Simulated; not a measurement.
# Co on the Al site in AlAs: how the atoms around it move

Co on the Al site in AlAs, a crystal with space group F4̄3m: charge state −1, in a supercell of 54 atoms whose total spin moment was set to 1 μB. The atoms were relaxed with r²SCAN.

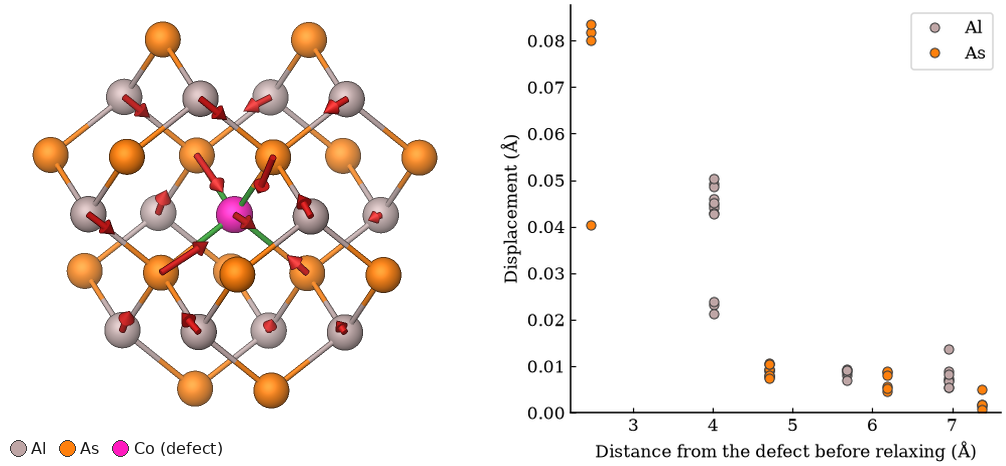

Left: the surroundings of the defect before relaxing, with arrows 18 times as long as the displacements. Right: how far each other atom moves.

The nearest neighbours of the Co atom are four As. Their distance from it shrinks from 2.46 to 2.39 Å on average. The largest displacement of another atom is 0.08 Å; beyond 6.0 Å, half the shortest distance between a defect and its periodic image, no atom moves by more than 0.02 Å.

Measured cost: 48 s on 1 × NVIDIA H100 80GB HBM3 with 5 threads of AMD EPYC 7R13 (Zen 3), shared host (relaxation of atoms, r2SCAN, spin-polarised, Al26CoAs27, 54 atoms, charge -1, k-mesh 2×2×2, cutoff 500 eV).
